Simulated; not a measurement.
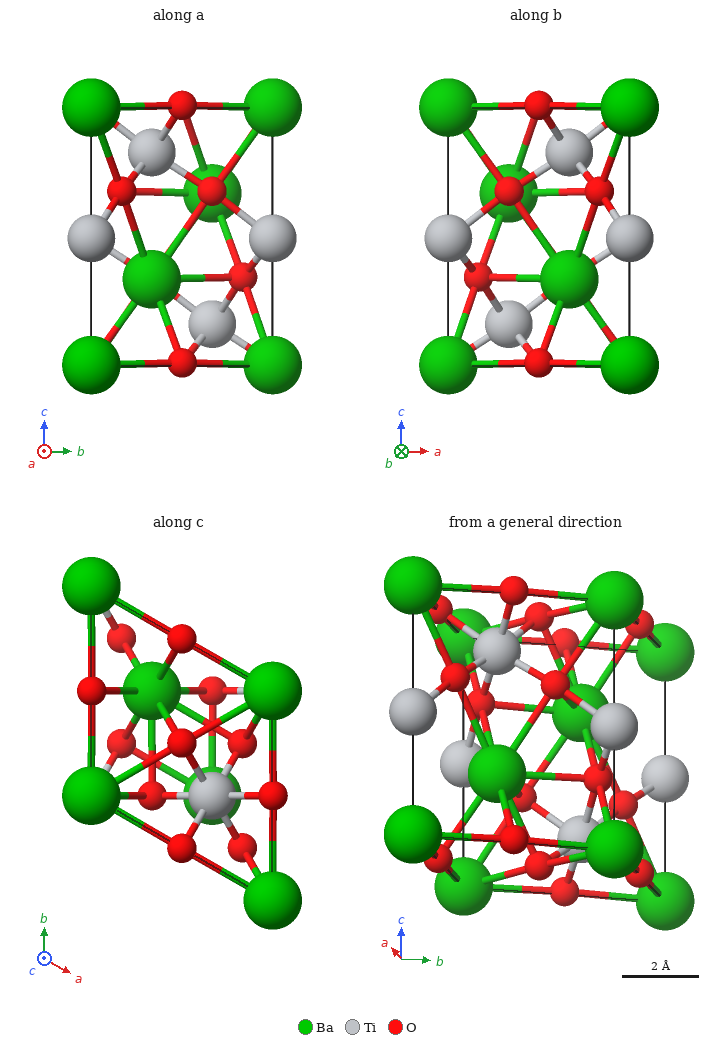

Crystal structure, ball-and-stick style, seen along the a axis, along the b axis, along the c axis and from a general direction. The lines enclose the conventional unit cell; boundary atoms appear with their images.

Size of the cell: a = 5.58 Å, b = 5.58 Å, c = 6.86 Å, α = 90.00°, β = 90.00°, γ = 120.00°.

Treated as bonds: Ba–O up to 3.47 Å, O–Ti up to 2.40 Å (cut-off distances).

What ratio of elements does the structure have?

BaTiO3. The cell holds 3 Ba, 3 Ti, 9 O, counting shared atoms by their share.

Which Bravais lattice does it have?

Rhombohedral (trigonal R) lattice; the crystal system is trigonal.

How many neighbours does Ti have, and of what kind?

Six O in a distorted octahedral arrangement at about 1.9 to 2.0 Å.

The model was built from a structure as deposited in the Crystallography Open Database. The cell was then strained or its atoms displaced on purpose. The atoms were relaxed in a fixed cell with DFT, PBE, plane-wave PAW, scalar-relativistic, frozen cores.

At this level of theory the cell isn't at rest (compressed, at 11 GPa), so its distances can differ from those at equilibrium, the more so the softer the solid.

The run behind this (5 atoms in its input) took 2.2 min of wall time on one thread of Intel Xeon at 2.5 GHz (Skylake/Cascade Lake), with a peak memory of 0.47 GiB. The command was `dft run input.yaml --threads 1 --pin off --max-ram 3072MiB --backend cpu --events-out ev --progress --plain --runs-dir out`. The host was shared, so the time is rough. The program was a development build.
